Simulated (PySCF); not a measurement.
# USVWN5/SBKJC (core potential) run of [NH3]+ (SMILES [NH3+])

What is the vertical doublet–quartet gap of [NH3]+ at USVWN5/SBKJC (core potential)? The job is set up through a Python script.

Program for the calculation: PySCF 2.14.0.

12 further runs of the same task are left out: 1 that didn't finish, 11 set aside as unsound or not needed.

### 1 The system as given

[NH3]+ has 4 atoms, charge +1, and is taken as a doublet. As SMILES, `[NH3+]`. The coordinates come from a GFN2-xTB relaxation.

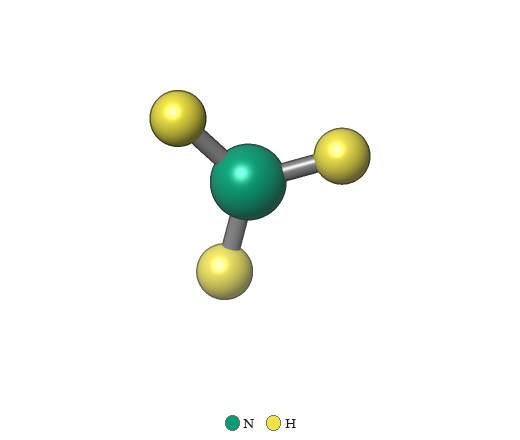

Viewed from a chosen angle; nitrogen teal, hydrogen yellow.

### 2 A single-point energy at USVWN5/SBKJC (core potential)

The input, calc.py:

```python
# [NH3+]
from pyscf import gto, dft

mol = gto.M(
    atom=[
    ('N', (0.000140, -0.000820, -0.000330)),
    ('H', (0.510700, -0.238750, 0.859300)),
    ('H', (-0.995460, -0.239520, -0.089810)),
    ('H', (0.484620, 0.479080, -0.769160)),
],
    basis='sbkjc',
    ecp={'N': 'sbkjc'},
    charge=1,
    verbose=4,
    spin=1,
    max_memory=1860,
)

mf = dft.UKS(mol)
mf.xc = 'svwn'
mf.conv_tol = 1e-10
mf.grids.level = 5
mf.kernel()
if not mf.converged:
    mf = mf.newton().run(mf.mo_coeff, mf.mo_occ)

e_final = mf.e_tot
print('E(%s) = %.9f' % ('SVWN5', e_final))
```

Command:

```sh
$ OMP_NUM_THREADS=1 python calc.py
```

Standard output:

```text
PySCF version 2.14.0

[INPUT] num. atoms = 4
[INPUT] num. electrons = 7
[INPUT] charge = 1
[INPUT] spin (= nelec alpha-beta = 2S) = 1
[INPUT] symmetry False subgroup None
[INPUT] Mole.unit = angstrom
[INPUT] Symbol           X                Y                Z      unit          X                Y                Z       unit  Magmom
[INPUT]  1 N      0.000140000000  -0.000820000000  -0.000330000000 AA    0.000264561657  -0.001549575422  -0.000623609621 Bohr   0.0
[INPUT]  2 H      0.510700000000  -0.238750000000   0.859300000000 AA    0.965083131815  -0.451172112240   1.623841658839 Bohr   0.0
[INPUT]  3 H     -0.995460000000  -0.239520000000  -0.089810000000 AA   -1.881146767960  -0.452627201356  -0.169716303247 Bohr   0.0
[INPUT]  4 H      0.484620000000   0.479080000000  -0.769160000000 AA    0.915799074487   0.905329991757  -1.453501745970 Bohr   0.0

nuclear repulsion = 8.61547113591392
number of shells = 10
number of NR pGTOs = 25
number of NR cGTOs = 14
basis = sbkjc
ecp = {'N': 'sbkjc'}

******** <class 'pyscf.dft.uks.UKS'> ********
method = UKS
initial guess = minao
damping factor = 0
level_shift factor = 0
DIIS = <class 'pyscf.scf.diis.CDIIS'>
diis_start_cycle = 1
diis_space = 8
diis_damp = 0
SCF conv_tol = 1e-10
SCF conv_tol_grad = None
SCF max_cycles = 50
direct_scf = True
direct_scf_tol = 1e-13
number electrons alpha = 4  beta = 3
XC library pyscf.dft.libxc version 7.0.0
    S. Lehtola, C. Steigemann, M. J.T. Oliveira, and M. A.L. Marques.,  SoftwareX 7, 1–5 (2018)
XC functionals = svwn
    P. A. M. Dirac.,  Math. Proc. Cambridge Philos. Soc. 26, 376 (1930)
    F. Bloch.,  Z. Phys. 57, 545 (1929)
    S. H. Vosko, L. Wilk, and M. Nusair.,  Can. J. Phys. 58, 1200 (1980)
radial grids:
    Treutler-Ahlrichs [JCP 102, 346 (1995); DOI:10.1063/1.469408] (M4) radial grids

becke partition: Becke, JCP 88, 2547 (1988); DOI:10.1063/1.454033
pruning grids: <function nwchem_prune>
grids dens level: 5
symmetrized grids: False
atomic radii adjust function: <function treutler_atomic_radii_adjust>
small_rho_cutoff = 0
Set gradient conv threshold to 1e-05
tot grids = 112736
init E= -10.713952799742
[... the frontier-level lines of each cycle are left out ...]

cycle= 1 E= -10.7811964022352  delta_E= -0.0672  |g|=  0.9  |ddm|= 1.67
cycle= 2 E= -10.7509744793948  delta_E= 0.0302  |g|= 0.928  |ddm|= 1.51
cycle= 3 E= -11.2256007254768  delta_E= -0.475  |g|= 0.0174  |ddm|= 0.81
cycle= 4 E= -11.225846632892  delta_E= -0.000246  |g|= 0.00228  |ddm|= 0.0279
cycle= 5 E= -11.2258532705241  delta_E= -6.64e-06  |g|= 0.000345  |ddm|= 0.00454
cycle= 6 E= -11.2258534209825  delta_E= -1.5e-07  |g|= 3.77e-05  |ddm|= 0.000705
cycle= 7 E= -11.2258534217379  delta_E= -7.55e-10  |g|= 2.05e-06  |ddm|= 4.01e-05
cycle= 8 E= -11.225853421741  delta_E= -3.1e-12  |g|= 3.58e-07  |ddm|= 3.96e-06
Extra cycle  E= -11.2258534217411  delta_E= -9.59e-14  |g|= 2.19e-07  |ddm|= 1.09e-06
converged SCF energy = -11.2258534217411  <S^2> = 0.75276198  2S+1 = 2.0027601
E(SVWN5) = -11.225853422
```

Run time: 1.8 s. Hardware: 1 thread of Intel Xeon Platinum 8259CL at 2.50GHz (Skylake/Cascade Lake), shared host; peak memory 0.13 GiB.

### 3 The quartet at the same level

The input, calc.py:

```python
from pyscf import gto, dft

molecule = gto.M(
    atom='N 0.000140 -0.000820 -0.000330; H 0.510700 -0.238750 0.859300; H -0.995460 -0.239520 -0.089810; H 0.484620 0.479080 -0.769160',
    charge=1,
    max_memory=1860,
    spin=3,
    basis='sbkjc',
    verbose=4,
    ecp={'N': 'sbkjc'},
)

calc0 = dft.UKS(molecule, xc='svwn')
calc0.conv_tol = 1e-10
calc0.grids.level = 5
calc0.kernel()
if not calc0.converged:
    calc0 = calc0.newton().run(calc0.mo_coeff, calc0.mo_occ)

energy = calc0.e_tot
print(f'total energy: {energy:.8f} hartree')
```

Command:

```sh
$ OMP_NUM_THREADS=1 python calc.py
```

Standard output:

```text
PySCF version 2.14.0

[INPUT] num. atoms = 4
[INPUT] num. electrons = 7
[INPUT] charge = 1
[INPUT] spin (= nelec alpha-beta = 2S) = 3
[INPUT] symmetry False subgroup None
[INPUT] Mole.unit = angstrom
[INPUT] Symbol           X                Y                Z      unit          X                Y                Z       unit  Magmom
[INPUT]  1 N      0.000140000000  -0.000820000000  -0.000330000000 AA    0.000264561657  -0.001549575422  -0.000623609621 Bohr   0.0
[INPUT]  2 H      0.510700000000  -0.238750000000   0.859300000000 AA    0.965083131815  -0.451172112240   1.623841658839 Bohr   0.0
[INPUT]  3 H     -0.995460000000  -0.239520000000  -0.089810000000 AA   -1.881146767960  -0.452627201356  -0.169716303247 Bohr   0.0
[INPUT]  4 H      0.484620000000   0.479080000000  -0.769160000000 AA    0.915799074487   0.905329991757  -1.453501745970 Bohr   0.0

nuclear repulsion = 8.61547113591392
number of shells = 10
number of NR pGTOs = 25
number of NR cGTOs = 14
basis = sbkjc
ecp = {'N': 'sbkjc'}

******** <class 'pyscf.dft.uks.UKS'> ********
method = UKS
initial guess = minao
damping factor = 0
level_shift factor = 0
DIIS = <class 'pyscf.scf.diis.CDIIS'>
diis_start_cycle = 1
diis_space = 8
diis_damp = 0
SCF conv_tol = 1e-10
SCF conv_tol_grad = None
SCF max_cycles = 50
direct_scf = True
direct_scf_tol = 1e-13
number electrons alpha = 5  beta = 2
XC library pyscf.dft.libxc version 7.0.0
    S. Lehtola, C. Steigemann, M. J.T. Oliveira, and M. A.L. Marques.,  SoftwareX 7, 1–5 (2018)
XC functionals = svwn
    P. A. M. Dirac.,  Math. Proc. Cambridge Philos. Soc. 26, 376 (1930)
    F. Bloch.,  Z. Phys. 57, 545 (1929)
    S. H. Vosko, L. Wilk, and M. Nusair.,  Can. J. Phys. 58, 1200 (1980)
radial grids:
    Treutler-Ahlrichs [JCP 102, 346 (1995); DOI:10.1063/1.469408] (M4) radial grids

becke partition: Becke, JCP 88, 2547 (1988); DOI:10.1063/1.454033
pruning grids: <function nwchem_prune>
grids dens level: 5
symmetrized grids: False
atomic radii adjust function: <function treutler_atomic_radii_adjust>
small_rho_cutoff = 0
Set gradient conv threshold to 1e-05
tot grids = 112736
init E= -10.713952799742
[... the frontier-level lines of each cycle are left out ...]



cycle= 1 E= -10.1402012504579  delta_E= 0.574  |g|= 0.942  |ddm|= 9.29


cycle= 2 E= -10.2280763173367  delta_E= -0.0879  |g|= 0.732  |ddm|= 7.73


cycle= 3 E= -10.5801953416909  delta_E= -0.352  |g|= 0.254  |ddm|= 6.42


cycle= 4 E= -10.5731708714595  delta_E= 0.00702  |g|= 0.225  |ddm|= 6.04


cycle= 5 E= -10.6493843414578  delta_E= -0.0762  |g|= 0.115  |ddm|= 4.92


cycle= 6 E= -10.6606349981381  delta_E= -0.0113  |g|= 0.0777  |ddm|=  2.4


cycle= 7 E= -10.668958989918  delta_E= -0.00832  |g|= 0.039  |ddm|= 1.49


cycle= 8 E= -10.6709979437197  delta_E= -0.00204  |g|= 0.0142  |ddm|= 0.42


cycle= 9 E= -10.6713343059364  delta_E= -0.000336  |g|= 0.0071  |ddm|= 0.301


cycle= 10 E= -10.6714039086446  delta_E= -6.96e-05  |g|= 0.00407  |ddm|= 0.123


cycle= 11 E= -10.6714365375995  delta_E= -3.26e-05  |g|= 0.00181  |ddm|= 0.12


cycle= 12 E= -10.6714452571627  delta_E= -8.72e-06  |g|= 0.000242  |ddm|= 0.111


cycle= 13 E= -10.6714453353023  delta_E= -7.81e-08  |g|= 6.74e-05  |ddm|= 0.00604


cycle= 14 E= -10.6714453437969  delta_E= -8.49e-09  |g|= 1.97e-05  |ddm|= 0.00213


cycle= 15 E= -10.6714453447456  delta_E= -9.49e-10  |g|= 1.8e-06  |ddm|= 0.0012


cycle= 16 E= -10.671445344758  delta_E= -1.24e-11  |g|= 7.12e-07  |ddm|= 3.2e-05


Extra cycle  E= -10.671445344758  delta_E= -2.84e-14  |g|= 8.42e-07  |ddm|= 3.55e-05
converged SCF energy = -10.671445344758  <S^2> = 3.7514675  2S+1 = 4.0007337
total energy: -10.67144534 hartree
```

Wall time 2.6 s (1 thread of Intel Xeon Platinum 8259CL at 2.50GHz (Skylake/Cascade Lake), shared host); peak memory 0.13 GiB.

### 4 Outcome

Level: USVWN5/SBKJC (core potential).

```
                                        quantity         value
                           doublet: total energy  -11.22585 Eh
     doublet: HOMO energy (highest over α and β)     -17.73 eV
      doublet: LUMO energy (lowest over α and β)     -15.01 eV
                                   doublet: ⟨S²⟩         0.753
                           quartet: total energy  -10.67145 Eh
     quartet: HOMO energy (highest over α and β)      -8.73 eV
                                   quartet: ⟨S²⟩         3.751
vertical energy of the quartet above the doublet     15.086 eV
```

What this shows: At this shape the quartet lies 15.09 eV (348 kcal/mol) above the doublet. Mulliken charges (quartet) run from +0.03 on H4 to +0.44 on N1; they depend strongly on the basis.
